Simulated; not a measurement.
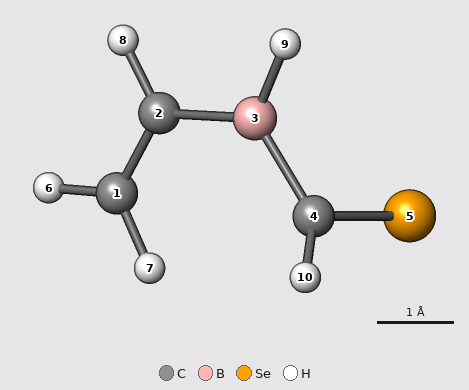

Fig. 1: The input geometry (ball-and-stick view, seen at a tilt; atoms are numbered from 1 in the order of the input). Bond lengths as drawn: B–C 1.53 to 1.55 Å, B–H 1.20 Å, C–C 1.34 Å, C–H 1.09 Å and C–Se 1.76 Å.

Run report: C$_{3}$H$_{5}$BSe, molecular dynamics (part 1 of 2)

The run: molecular dynamics of C$_{3}$H$_{5}$BSe, SMILES C=CBC=[Se]. Method and program: RKS BLYP/6-31G*.

The geometry comes from this level: PBE0-D4/def2-TZVP. Figures and captions count atoms from 1; the log counts them from 0 in places.

What the program printed
```
Functional definition: BLYP
  name "BLYP"
  cite "Becke, Phys. Rev. A 38, 3098 (1988) doi:10.1103/PhysRevA.38.3098"
  cite "Lee, Yang & Parr, Phys. Rev. B 37, 785 (1988) doi:10.1103/PhysRevB.37.785"
  parameter beta = 0.0042
  parameter a = 0.04918
  parameter b = 0.132
  parameter c = 0.2533
  parameter d = 0.349
  exchange = b88_x(beta = beta)
  correlation = lyp_c(a = a, b = b, c = c, d = d)
1222 factors; their error is unknown
mean field evaluation 1: about -69190.1536 eV, gradient 8.1e1 eV
mean field evaluation 2: about -69099.5396 eV, gradient 1.8e2 eV
mean field evaluation 4: about -69206.1393 eV, gradient 2.6e1 eV
mean field evaluation 8: about -69207.9391 eV, gradient 4.6e-1 eV
mean field evaluation 16: about -69207.8376 eV, gradient 3.3e-4 eV
mean field -69207.83762826 eV, -2543.3411220815 hartree, gradient 5.2e-5 eV, S^2 0.000000; 0 other end points of the search recorded, 0 dependent functions left out
the calculation of the forces begins
reference -69207.83793867 eV, -2543.3411334887 hartree; 31, 31 occupied and 74, 74 virtual orbitals, 1222 factors
md step     0: t =     0.00 fs  T =   700.0 K  F+E_penalty+E_count = -69207.83762826 eV  E_kin = 0.723856 eV  conserved = -69207.11377227 eV  (31 SCF iters)
these checks for a lower state are left out or cut short: starts, cluster_reference, orbital_swaps, neighbouring_geometries, increment
1222 factors; their error is unknown
mean field -69207.72532186 eV, -2543.3369948972 hartree, gradient 1.7e-5 eV, S^2 0.000000; 0 other end points of the search recorded, 0 dependent functions left out
the calculation of the forces begins
reference -69207.72563058 eV, -2543.3370062423 hartree; 31, 31 occupied and 74, 74 virtual orbitals, 1222 factors
md step     1: t =     1.00 fs  T =   598.3 K  F+E_penalty+E_count = -69207.72532186 eV  E_kin = 0.618649 eV  conserved = -69207.10667505 eV  (34 SCF iters)
[... from here on the SCF iterations and repeated set-up lines of each step are left out, up to the last step ...]
md step     2: t =     2.00 fs  T =   468.5 K  F+E_penalty+E_count = -69207.57917001 eV  E_kin = 0.484419 eV  conserved = -69207.09477126 eV  (33 SCF iters)
md step     3: t =     3.00 fs  T =   447.5 K  F+E_penalty+E_count = -69207.56266360 eV  E_kin = 0.462702 eV  conserved = -69207.10002691 eV  (34 SCF iters)
md step     4: t =     4.00 fs  T =   481.5 K  F+E_penalty+E_count = -69207.60822039 eV  E_kin = 0.497875 eV  conserved = -69207.11049096 eV  (35 SCF iters)
md step     5: t =     5.00 fs  T =   439.9 K  F+E_penalty+E_count = -69207.56338250 eV  E_kin = 0.454936 eV  conserved = -69207.10870154 eV  (35 SCF iters)
md step     6: t =     6.00 fs  T =   325.7 K  F+E_penalty+E_count = -69207.43747625 eV  E_kin = 0.336786 eV  conserved = -69207.10106620 eV  (35 SCF iters)
md step     7: t =     7.00 fs  T =   234.7 K  F+E_penalty+E_count = -69207.33818836 eV  E_kin = 0.242665 eV  conserved = -69207.09601819 eV  (35 SCF iters)
md step     8: t =     8.00 fs  T =   239.7 K  F+E_penalty+E_count = -69207.34340091 eV  E_kin = 0.247918 eV  conserved = -69207.09611126 eV  (35 SCF iters)
md step     9: t =     9.00 fs  T =   340.5 K  F+E_penalty+E_count = -69207.45218681 eV  E_kin = 0.352069 eV  conserved = -69207.10094945 eV  (34 SCF iters)
md step    10: t =    10.00 fs  T =   466.1 K  F+E_penalty+E_count = -69207.58915165 eV  E_kin = 0.482033 eV  conserved = -69207.10827578 eV  (34 SCF iters)
md step    11: t =    11.00 fs  T =   518.1 K  F+E_penalty+E_count = -69207.64624327 eV  E_kin = 0.535771 eV  conserved = -69207.11206031 eV  (34 SCF iters)
md step    12: t =    12.00 fs  T =   462.4 K  F+E_penalty+E_count = -69207.58077247 eV  E_kin = 0.478164 eV  conserved = -69207.10465388 eV  (33 SCF iters)
md step    13: t =    13.00 fs  T =   403.9 K  F+E_penalty+E_count = -69207.51004701 eV  E_kin = 0.417688 eV  conserved = -69207.09483837 eV  (33 SCF iters)
md step    14: t =    14.00 fs  T =   451.0 K  F+E_penalty+E_count = -69207.56571524 eV  E_kin = 0.466332 eV  conserved = -69207.10232935 eV  (33 SCF iters)
md step    15: t =    15.00 fs  T =   521.0 K  F+E_penalty+E_count = -69207.64757715 eV  E_kin = 0.538797 eV  conserved = -69207.11229264 eV  (35 SCF iters)
md step    16: t =    16.00 fs  T =   486.1 K  F+E_penalty+E_count = -69207.60791155 eV  E_kin = 0.502679 eV  conserved = -69207.10936099 eV  (35 SCF iters)
md step    17: t =    17.00 fs  T =   364.3 K  F+E_penalty+E_count = -69207.47342760 eV  E_kin = 0.376713 eV  conserved = -69207.10139040 eV  (35 SCF iters)
md step    18: t =    18.00 fs  T =   258.2 K  F+E_penalty+E_count = -69207.35843445 eV  E_kin = 0.267003 eV  conserved = -69207.09653889 eV  (54 SCF iters)
md step    19: t =    19.00 fs  T =   238.6 K  F+E_penalty+E_count = -69207.33821743 eV  E_kin = 0.246733 eV  conserved = -69207.09696964 eV  (34 SCF iters)
md step    20: t =    20.00 fs  T =   300.1 K  F+E_penalty+E_count = -69207.40637924 eV  E_kin = 0.310321 eV  conserved = -69207.10199115 eV  (34 SCF iters)
md step    21: t =    21.00 fs  T =   370.1 K  F+E_penalty+E_count = -69207.48503707 eV  E_kin = 0.382738 eV  conserved = -69207.10882921 eV  (34 SCF iters)
md step    22: t =    22.00 fs  T =   360.3 K  F+E_penalty+E_count = -69207.47586061 eV  E_kin = 0.372541 eV  conserved = -69207.11053651 eV  (34 SCF iters)
md step    23: t =    23.00 fs  T =   267.9 K  F+E_penalty+E_count = -69207.36971020 eV  E_kin = 0.277035 eV  conserved = -69207.10051605 eV  (34 SCF iters)
md step    24: t =    24.00 fs  T =   225.1 K  F+E_penalty+E_count = -69207.31760809 eV  E_kin = 0.232772 eV  conserved = -69207.09319971 eV  (34 SCF iters)
md step    25: t =    25.00 fs  T =   310.4 K  F+E_penalty+E_count = -69207.41611533 eV  E_kin = 0.320981 eV  conserved = -69207.10410459 eV  (33 SCF iters)
md step    26: t =    26.00 fs  T =   402.0 K  F+E_penalty+E_count = -69207.51796901 eV  E_kin = 0.415699 eV  conserved = -69207.11208950 eV  (35 SCF iters)
md step    27: t =    27.00 fs  T =   386.1 K  F+E_penalty+E_count = -69207.49617654 eV  E_kin = 0.399243 eV  conserved = -69207.10773079 eV  (35 SCF iters)
md step    28: t =    28.00 fs  T =   299.8 K  F+E_penalty+E_count = -69207.39888669 eV  E_kin = 0.310053 eV  conserved = -69207.10051462 eV  (34 SCF iters)
md step    29: t =    29.00 fs  T =   239.0 K  F+E_penalty+E_count = -69207.33151871 eV  E_kin = 0.247098 eV  conserved = -69207.09682963 eV  (35 SCF iters)
md step    30: t =    30.00 fs  T =   258.5 K  F+E_penalty+E_count = -69207.35207825 eV  E_kin = 0.267264 eV  conserved = -69207.09793090 eV  (35 SCF iters)
md step    31: t =    31.00 fs  T =   342.8 K  F+E_penalty+E_count = -69207.44355819 eV  E_kin = 0.354478 eV  conserved = -69207.10309525 eV  (35 SCF iters)
md step    32: t =    32.00 fs  T =   417.6 K  F+E_penalty+E_count = -69207.52617903 eV  E_kin = 0.431803 eV  conserved = -69207.10956840 eV  (34 SCF iters)
md step    33: t =    33.00 fs  T =   401.2 K  F+E_penalty+E_count = -69207.50857966 eV  E_kin = 0.414894 eV  conserved = -69207.11018466 eV  (34 SCF iters)
md step    34: t =    34.00 fs  T =   306.1 K  F+E_penalty+E_count = -69207.39821633 eV  E_kin = 0.316497 eV  conserved = -69207.09938209 eV  (34 SCF iters)
md step    35: t =    35.00 fs  T =   270.9 K  F+E_penalty+E_count = -69207.35497563 eV  E_kin = 0.280167 eV  conserved = -69207.09345555 eV  (34 SCF iters)
md step    36: t =    36.00 fs  T =   359.2 K  F+E_penalty+E_count = -69207.45668389 eV  E_kin = 0.371418 eV  conserved = -69207.10503212 eV  (35 SCF iters)
md step    37: t =    37.00 fs  T =   441.0 K  F+E_penalty+E_count = -69207.54647762 eV  E_kin = 0.456023 eV  conserved = -69207.11168644 eV  (34 SCF iters)
md step    38: t =    38.00 fs  T =   417.0 K  F+E_penalty+E_count = -69207.51487416 eV  E_kin = 0.431259 eV  conserved = -69207.10645642 eV  (35 SCF iters)
md step    39: t =    39.00 fs  T =   337.1 K  F+E_penalty+E_count = -69207.42374912 eV  E_kin = 0.348614 eV  conserved = -69207.09942631 eV  (35 SCF iters)
md step    40: t =    40.00 fs  T =   295.6 K  F+E_penalty+E_count = -69207.37660138 eV  E_kin = 0.305628 eV  conserved = -69207.09651947 eV  (35 SCF iters)
md step    41: t =    41.00 fs  T =   336.3 K  F+E_penalty+E_count = -69207.41950189 eV  E_kin = 0.347735 eV  conserved = -69207.09860672 eV  (34 SCF iters)
md step    42: t =    42.00 fs  T =   429.4 K  F+E_penalty+E_count = -69207.52008417 eV  E_kin = 0.444029 eV  conserved = -69207.10450937 eV  (35 SCF iters)
md step    43: t =    43.00 fs  T =   491.3 K  F+E_penalty+E_count = -69207.58813327 eV  E_kin = 0.508032 eV  conserved = -69207.11054019 eV  (33 SCF iters)
md step    44: t =    44.00 fs  T =   449.7 K  F+E_penalty+E_count = -69207.54129311 eV  E_kin = 0.464993 eV  conserved = -69207.10880284 eV  (33 SCF iters)
md step    45: t =    45.00 fs  T =   347.1 K  F+E_penalty+E_count = -69207.42145139 eV  E_kin = 0.358970 eV  conserved = -69207.09676725 eV  (34 SCF iters)
md step    46: t =    46.00 fs  T =   330.7 K  F+E_penalty+E_count = -69207.40078595 eV  E_kin = 0.341979 eV  conserved = -69207.09464872 eV  (34 SCF iters)
md step    47: t =    47.00 fs  T =   422.7 K  F+E_penalty+E_count = -69207.50675355 eV  E_kin = 0.437097 eV  conserved = -69207.10727540 eV  (34 SCF iters)
md step    48: t =    48.00 fs  T =   478.9 K  F+E_penalty+E_count = -69207.56625809 eV  E_kin = 0.495208 eV  conserved = -69207.11083804 eV  (34 SCF iters)
md step    49: t =    49.00 fs  T =   434.1 K  F+E_penalty+E_count = -69207.51115452 eV  E_kin = 0.448861 eV  conserved = -69207.10431583 eV  (34 SCF iters)
these checks for a lower state are left out or cut short: starts, cluster_reference, orbital_swaps, neighbouring_geometries, increment
1222 factors; their error is unknown
mean field -69207.42513675 eV, -2543.3259632981 hartree, gradient 1.5e-5 eV, S^2 0.000000; 0 other end points of the search recorded, 0 dependent functions left out
the calculation of the forces begins
reference -69207.42544832 eV, -2543.3259747479 hartree; 31, 31 occupied and 74, 74 virtual orbitals, 1222 factors
1222 factors; their error is unknown
mean field evaluation 416: about -69207.4251 eV, gradient 2.6e-3 eV
mean field -69207.42513675 eV, -2543.3259632981 hartree, gradient 1.6e-5 eV, S^2 0.000000; 1 other end points of the search recorded, 0 dependent functions left out
the calculation of the forces begins
reference -69207.42544832 eV, -2543.3259747479 hartree; 31, 31 occupied and 74, 74 virtual orbitals, 1222 factors
md step    50: t =    50.00 fs  T =   358.8 K  F+E_penalty+E_count = -69207.42513675 eV  E_kin = 0.371033 eV  conserved = -69207.09810276 eV  (55 SCF iters)
```

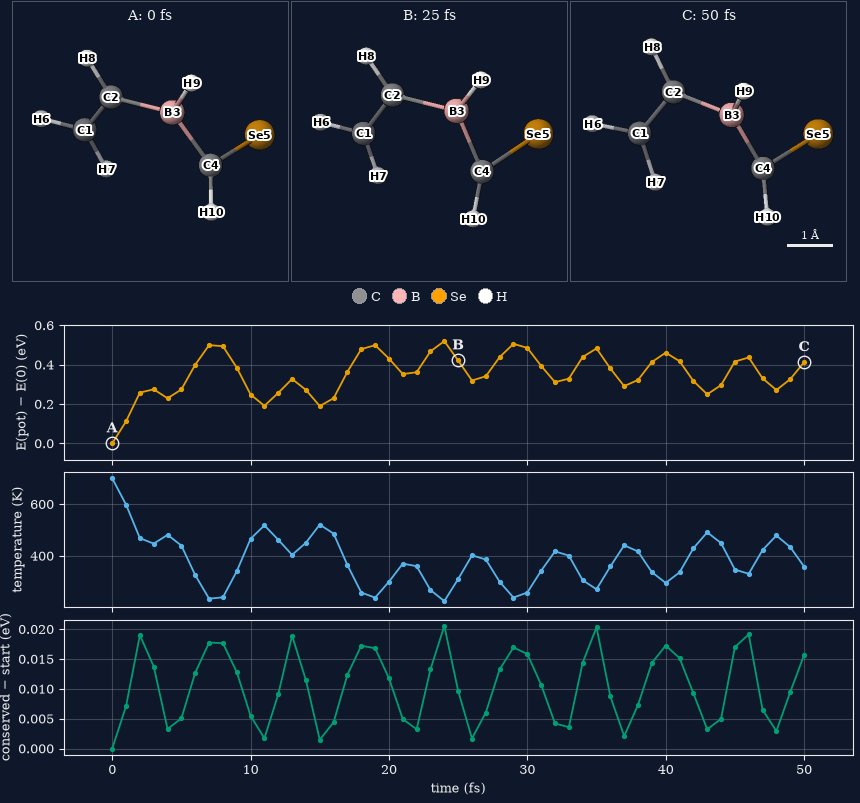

Fig. 2: Frames of the molecular dynamics (ball-and-stick, seen at a tilt) above the curves, on which the letters mark them. The trajectory kept here has 51 frames over 50 fs. The temperature starts at 700 K, ranges from 225 to 700 K and averages 368 K over the second half. The potential energy ends 0.412 eV above its first value. The conserved quantity stays within 0.021 eV. After an unweighted best fit of the last frame on the first, the root-mean-square displacement is 0.24 Å.

```
Total energy: -69207.42544832 eV, -2543.3259747479 hartree
Atom 0 at    -0.001533    -1.469957     0.647602 Å, force     1.302692    -1.213935     0.601315 eV/Å
Atom 1 at    -0.878722    -0.631020     0.027611 Å, force    -0.248020    -1.127414     0.531800 eV/Å
Atom 2 at    -0.419976     0.833525    -0.150208 Å, force    -1.933353    -0.721764     0.473744 eV/Å
Atom 3 at     1.006859     1.199329    -0.215118 Å, force     2.141485     1.336342     0.458745 eV/Å
Atom 4 at     1.218684     1.308844    -1.977287 Å, force     0.162185    -0.013776    -1.219237 eV/Å
Atom 5 at    -0.278352    -2.528292     0.983247 Å, force     0.263471     1.228497    -0.352788 eV/Å
Atom 6 at     1.131747    -1.208342     0.880188 Å, force    -2.235082    -0.322202    -0.530070 eV/Å
Atom 7 at    -1.949381    -1.008037    -0.095532 Å, force     1.186600     0.574615    -0.005361 eV/Å
Atom 8 at    -1.295785     1.630219    -0.034987 Å, force    -0.073931     0.643662    -0.127708 eV/Å
Atom 9 at     1.857838     1.552075     0.404099 Å, force    -0.566047    -0.384025     0.169560 eV/Å
Dipole moment:     0.120216    -0.092221     0.259657 e Å
```

Trajectory as extended XYZ (Å, eV, eV/Å), 21 of the 51 frames kept, from step=0 to step=50
```
10
Properties=species:S:1:pos:R:3:forces:R:3 step=0 time_fs=0.0 energy=-69207.83763 temperature=700.0
C     0.0403   -1.5497    0.4567    0.4491  -0.5823   0.1636
C    -0.8724   -0.6037    0.2204   -0.4827   0.6396  -0.1679
B    -0.5275    0.8732   -0.0958   -0.1442   0.0808   0.0921
C     0.9127    1.3783   -0.2459   -0.2171   0.0967   0.8287
Se    1.2437    1.2818   -1.9740    0.3550  -0.0101  -1.3008
H    -0.2326   -2.5714    0.7041   -0.0306  -0.3587   0.0837
H     1.1048   -1.3409    0.3961    0.3232  -0.0027   0.0038
H    -1.9209   -0.8879    0.2864   -0.3535  -0.0837   0.0279
H    -1.4011    1.6867   -0.2147   -0.1430   0.0955   0.0011
H     1.6529    1.7337    0.4666    0.2438   0.1250   0.2677
10
Properties=species:S:1:pos:R:3:forces:R:3 step=2 time_fs=2.0 energy=-69207.57917 temperature=468.5
C     0.0460   -1.5499    0.4670   -2.3204   0.9555  -0.2469
C    -0.8631   -0.5781    0.2168    0.4455  -0.8824   0.0031
B    -0.5326    0.8613   -0.1122    0.4499   1.0608  -0.0292
C     0.9254    1.3585   -0.2538   -0.7789  -0.0013   1.4036
Se    1.2401    1.2826   -1.9711    0.5681   0.0297  -1.6364
H    -0.1768   -2.5517    0.6797   -0.6812  -1.6798   0.3940
H     1.0373   -1.3411    0.4097    3.3957   0.7062  -0.0951
H    -1.8828   -0.8722    0.2243   -1.3628  -0.3383   0.1532
H    -1.3790    1.7059   -0.2349   -0.1749  -0.0191  -0.0142
H     1.6178    1.6794    0.5220    0.4590   0.1688   0.0677
10
Properties=species:S:1:pos:R:3:forces:R:3 step=5 time_fs=5.0 energy=-69207.56338 temperature=439.9
C     0.0442   -1.5449    0.4809    1.0291   0.4364  -0.3021
C    -0.8481   -0.5467    0.2115   -1.2942  -3.1870   0.1417
B    -0.5370    0.8517   -0.1372    0.9636   2.3550  -0.1830
C     0.9397    1.3289   -0.2565   -0.7786   0.1853   2.3851
Se    1.2351    1.2838   -1.9682    0.7578   0.0791  -1.8390
H    -0.1380   -2.6200    0.6666   -0.4158   0.4571  -0.0016
H     1.1323   -1.3011    0.4269   -0.4886  -0.1764   0.2184
H    -1.9070   -0.8684    0.1431    0.1276   0.0809   0.3110
H    -1.3576    1.7313   -0.2661   -0.1152  -0.2340  -0.0220
H     1.5947    1.6081    0.6019    0.2142   0.0036  -0.7084
10
Properties=species:S:1:pos:R:3:forces:R:3 step=8 time_fs=8.0 energy=-69207.34340 temperature=239.7
C     0.0475   -1.5366    0.4926    2.2777  -0.1627  -0.2480
C    -0.8415   -0.5370    0.2071   -1.9432  -3.4399  -0.0752
B    -0.5339    0.8600   -0.1635    0.9563   2.0960   0.0061
C     0.9484    1.3006   -0.2428   -0.7699   0.3295   1.8757
Se    1.2310    1.2850   -1.9673    0.7473   0.0812  -1.4932
H    -0.1363   -2.6598    0.6562   -0.1446   1.6507  -0.1294
H     1.2128   -1.2702    0.4602   -2.2700  -0.6208   0.2637
H    -1.9278   -0.8604    0.0887    0.9225   0.1997   0.4680
H    -1.3470    1.7385   -0.2995   -0.1637  -0.1722  -0.0525
H     1.5934    1.5387    0.6272    0.3876   0.0386  -0.6153
```

The run behind this (10 atoms in its input) took 54 s of wall time on 4 threads of Arm Neoverse V2. Command: `dft run in.yaml --threads 4 --pin off --events-out ev --progress --plain --max-ram 10444MiB`. The host was shared, so the time is rough. The program was a development build.
